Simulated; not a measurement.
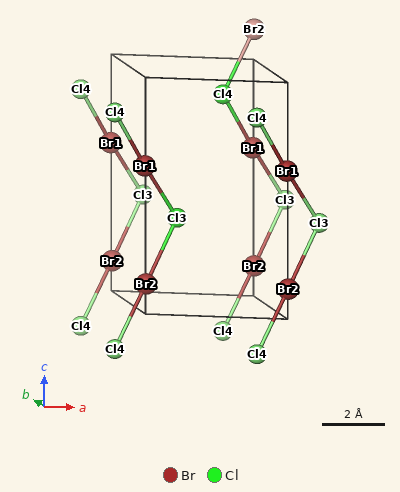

**Figure 1.** The structure as given in the input (ball-and-stick view of the reduced cell, seen slightly off an axis; neighbours outside the cell are drawn fainter; atoms are numbered from 1 in the order of the input).

# Run report: BrCl, single-point calculation

BrCl (P1, 4 atoms in the cell), computed with DFT PBE, scalar-relativistic, plane waves, PAW, no spin polarisation.

The structure derives from a Materials Project entry. Figures and captions count atoms from 1; the log counts them from 0 in places.

## The program's output
```
Engine: dft, aarch64-unknown-linux-gnu
Pseudopotentials: kind: paw
Pseudopotential: Br, paw, valence charge 7, recommended cutoff 420 eV (normal), Br.paw
Pseudopotential: Cl, paw, valence charge 7, recommended cutoff 420 eV (normal), Cl.paw
Functional definition: PBE
  parameter kappa = 0.804
  parameter beta = 0.06672455060314922
  exchange = pbe_x(kappa = kappa, mu = beta*pi^2/3)
  correlation = pbe_c(beta = beta)
Crystal: 4 atoms, lattice volume = 158.370 Å³
Basis set: ecut = 420 eV, 3107 PW (Γ), exchange–correlation on 64×64×108 points (8 copies of the dense FFT grid, shifted against one another)
Bands: 18, of which v1, the nominal top of the filled ones, is band 14 counted from 1 (13 counted from 0)
Symmetry: 1 space group operations
Space group: P1 (ITA 1), of the structure as read, at distance tolerance 5.4e-5 Å
k-points: 132 of 256 (time reversal used)
Non-local potential: Br, projectors of the file, l = 0: 2, l = 1: 2, l = 2: 2
Non-local potential: Cl, projectors of the file, l = 0: 2, l = 1: 2, l = 2: 2
PAW form: soft (Blöchl's): semilocal exchange-correlation on the pseudo side does not see the compensation charge
PAW one-centre angular grid: Br, 110 points (default); XC on 64 Gauss nodes
PAW one-centre angular grid: Cl, 110 points (default); XC on 64 Gauss nodes
Initial density: superposition of atomic densities (neutral atoms: chi_scale 0, normalization atom), corrected by the library's trained network
Initial wavefunctions: pseudopotential atomic-orbital guess
Functional: x = pbe(κ = 0.804, μ = 0.2195149727645171), c = pbe(β = 0.06672455060314922)
SCF iter   1: F=—  HF=-7725.570144 eV  |F-HF|=—  |Δ(HF+E_count)|=         —  Δρ=1.71e-3  dr2=6.18e-3  ethr=1.77e-3  ⟨swp⟩=6.2  Hψ=13577  notcnv=0
preconditioner: auto → Resta (q_TF=auto, 2.044 Å⁻¹)  ε∞=3.2  [insulator: Δε(μ)=1.701 eV  Ē_g=10.495 eV  σ=0.050 eV  W_gap=1.00  n_scr=22 (ndim 8)  ℏωp=15.6 eV  f_vac=0.195  D(μ)=0.00/eV (n_scr^D=0)  ε∞_Penn≈3.2]
SCF iter   2: F=—  HF=-7725.570255 eV  |F-HF|=—  |Δ(HF+E_count)|=   1.10e-4  Δρ=7.20e-4  dr2=6.83e-4  ethr=2.21e-5  ⟨swp⟩=2.1  Hψ=5269  notcnv=0
SCF iter   3: F=—  HF=-7725.570529 eV  |F-HF|=—  |Δ(HF+E_count)|=   2.74e-4  Δρ=3.02e-4  dr2=2.01e-4  ethr=2.44e-6  ⟨swp⟩=2.2  Hψ=4075  notcnv=0
SCF iter   4: F=—  HF=-7725.570629 eV  |F-HF|=—  |Δ(HF+E_count)|=   9.99e-5  Δρ=1.77e-4  dr2=1.18e-4  ethr=7.16e-7  ⟨swp⟩=2.8  Hψ=4084  notcnv=0
SCF iter   5: F=—  HF=-7725.570627 eV  |F-HF|=—  |Δ(HF+E_count)|=   1.78e-6  Δρ=4.67e-5  dr2=4.51e-6  ethr=4.21e-7  ⟨swp⟩=2.0  Hψ=3580  notcnv=0
SCF iter   6: F=—  HF=-7725.570618 eV  |F-HF|=—  |Δ(HF+E_count)|=   9.12e-6  Δρ=9.14e-6  dr2=1.54e-7  ethr=1.61e-8  ⟨swp⟩=2.7  Hψ=4144  notcnv=0
SCF iter   7: F=-7725.570618 eV  HF=-7725.570618 eV  |F-HF|=7.62e-9  |Δ(HF+E_count)|=   1.09e-7  Δρ=2.75e-6  dr2=1.74e-8  ethr=3.57e-10  ⟨swp⟩=6.2  Hψ=11031  notcnv=0
SCF 1 converged in 7 iterations: F = -7725.570618 eV  dr2 = 1.74e-8
  greatest PAW one-centre occupation: 0.933 electrons in one spin orbital (limit 2), on the Br atom at site 0 (counted from 0), in its partial waves of l = 0
```

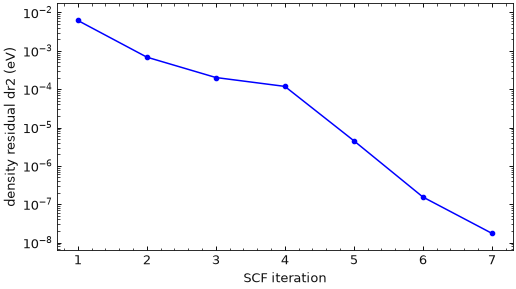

**Figure 2.** Convergence of the self-consistent field: density residual dr2 against the SCF iteration. The residual falls at every step.

```
SCF converged after 7 iterations
Free energy (F): -7725.570618 eV
Harris-Foulkes:  -7725.570618 eV  (|F-HF|=7.62e-9)
Internal energy: -7725.570618 eV  (E = F + TS)
E sigma→0 (E₀):  -7725.570618 eV
Fermi energy:    0.286301 eV
--- Per-component energies (eV) ---
  E_band       = -174.006884
  E_kinetic    = 579.560956
  E_local      = -1276.723973  (includes V_loc(G=0)·N_el)
  E_nonlocal   = 197.879235
  E_hartree    = 392.721274
  E_xc         = -736.636989
  E_vxc        = -442.772490  (∫ρ·V_xc dr)
  E_paw        = -5812.323655  (= ΣΔE_a)
  E_vpaw       = -17.393028  (= ΣTr[D̂ρ^β])
  E_aug_tail   = 0.000185  (compensation charges beyond the density's cutoff)
  E_ewald      = -1070.047650
  E_smearing   = -0.000000  (= −TS)
  E_closure    = -0.000000  (closes the sum)
  Σ components = -7725.570618   (vs F -7725.570618, Δ=0.00e0)
--- Forces (eV/Å), atoms counted from 1 ---
  atom   1  Br    -0.00625986    -0.21255145     0.01995620
  atom   2  Br    -0.00646369    -0.09815196    -0.07410288
  atom   3  Cl     0.00717613     0.35520497     0.37665799
  atom   4  Cl     0.00554727    -0.04449991    -0.32250692
  max |Σ_I F_I| component: 4.39e-6 eV/Å
--- Stress (GPa, compression-positive) ---
        0.009227      -0.002655      -0.002790
       -0.002655      -0.444654      -1.005820
       -0.002790      -1.005821      -0.865441
  P = ⅓ Tr σ = -0.4336 GPa (-4.336 kbar)
--- Band table (eV; the first three rows and the last of 132) ---
  k-point 0: bands = ["-16.3862", "-15.2312", "-14.6199", "-12.8526", "-6.0203", "-4.6934", "-3.1061", "-2.7463", "-2.6093", "-2.3911", "-2.0569", "-1.5072", "-1.4244", "-0.6855", "1.1837", "2.1486", "4.9852", "6.4998"]
  k-point 1: bands = ["-16.3026", "-15.5665", "-14.1942", "-13.0511", "-5.8341", "-4.8763", "-3.0426", "-2.8579", "-2.6942", "-2.5456", "-1.7469", "-1.4164", "-1.3282", "-0.7737", "1.1292", "1.8955", "5.2335", "6.3493"]
  k-point 2: bands = ["-16.1437", "-15.8692", "-13.6313", "-13.4940", "-5.4882", "-5.2239", "-2.9261", "-2.9232", "-2.7394", "-2.7340", "-1.5041", "-1.4144", "-1.0430", "-0.9885", "1.1378", "1.5853", "5.7610", "5.8585"]
  k-point 131: bands = ["-16.1059", "-15.8306", "-13.6255", "-13.4912", "-5.5169", "-5.2508", "-3.4709", "-3.2884", "-2.9979", "-2.8092", "-1.5077", "-1.4099", "-1.1446", "-1.0511", "1.1395", "1.5948", "8.1144", "8.2204"]
--- Bader charges: 4 sites ---
  site symbol  charge [e]  shift [e]
     0     Br      0.1903     0.0008
     1     Br      0.1605     0.0005
     2     Cl     -0.1832     0.0006
     3     Cl     -0.1675     0.0007
  estimated error of the sums over rays = 2.5e-4 e
```

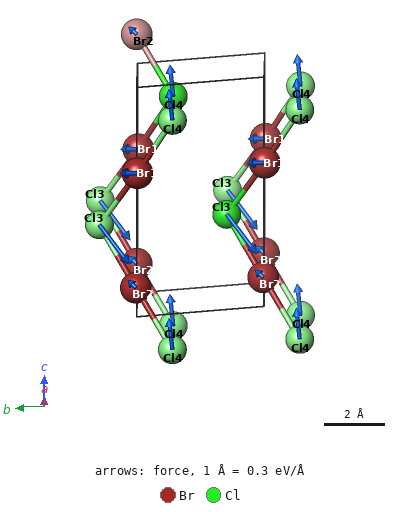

**Figure 3.** Forces on the atoms as blue arrows (ball-and-stick view of the reduced cell, seen at an oblique angle; neighbours outside the cell are drawn fainter; atoms are numbered from 1 in the order of the input). The largest act on Cl3 (0.52 eV/Å); Cl4 (0.33 eV/Å); Br1 (0.21 eV/Å). The geometry is not a stationary point of this energy.

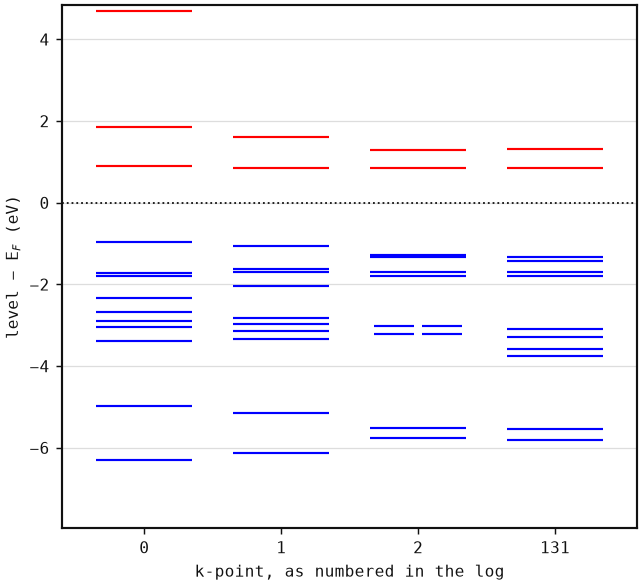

**Figure 4.** Kohn–Sham levels near the Fermi level (dotted) at the few k-points that the log prints; levels within 0.02 eV of each other stand side by side. Among these points the highest filled and lowest empty levels are 1.81 eV apart; the gap on the full mesh, 1.68 eV, has an edge at a point that isn't printed.

This output came from the following input.

## Input file
```yaml
crystal:
  lattice:
    - [4.025536, -2.515069, 0.0]
    - [4.025536, 2.515069, 0.0]
    - [0.0, 0.0, 7.821123]
  atoms:
    - { symbol: Br, position: [0.993857, 0.006143, 0.373476] }
    - { symbol: Br, position: [0.006143, 0.993857, 0.873476] }
    - { symbol: Cl, position: [0.2924577327, 0.7056719039, 0.6158691587] }
    - { symbol: Cl, position: [0.717494, 0.282506, 0.126524] }
basis:
  ecutwfc: 420
  fft_grid_basis: typed
kpoints:
  mp_grid: { grid: [8, 8, 4] }
hamiltonian:
  xc: pbe
  pseudopotentials: { kind: paw }
scf:
  occupations: { method: gaussian, width: 0.05 }
output:
  forces: true
  stress: true
  eigenvalues: true
  bader: true
  write_density: true
  volumetric_format: npy
```

Launched with:
```bash
dft run input.yaml --threads 1 --pin off --max-ram 2560MiB --backend cpu --events-out ev --progress --plain --runs-dir out
```

## Key numbers

```json
{"quantity": "outcome", "value": "converged"}
{"quantity": "space group (tolerance 0.01 Å)", "value": "P1 (1)"}
{"quantity": "electrons treated", "value": "28"}
{"quantity": "free energy", "value": "−7725.5706 eV"}
{"quantity": "Fermi energy", "value": "0.286 eV"}
{"quantity": "gap on the k-point mesh", "value": "1.68 eV"}
{"quantity": "pressure", "value": "−0.43 GPa"}
{"quantity": "largest force (length of the vector)", "value": "0.518 eV/Å"}
{"quantity": "hardware", "value": "1 thread of Arm Neoverse N1, 98 GiB of memory available, shared host"}
{"quantity": "wall time", "value": "94 s"}
{"quantity": "peak memory", "value": "0.54 GiB"}
```
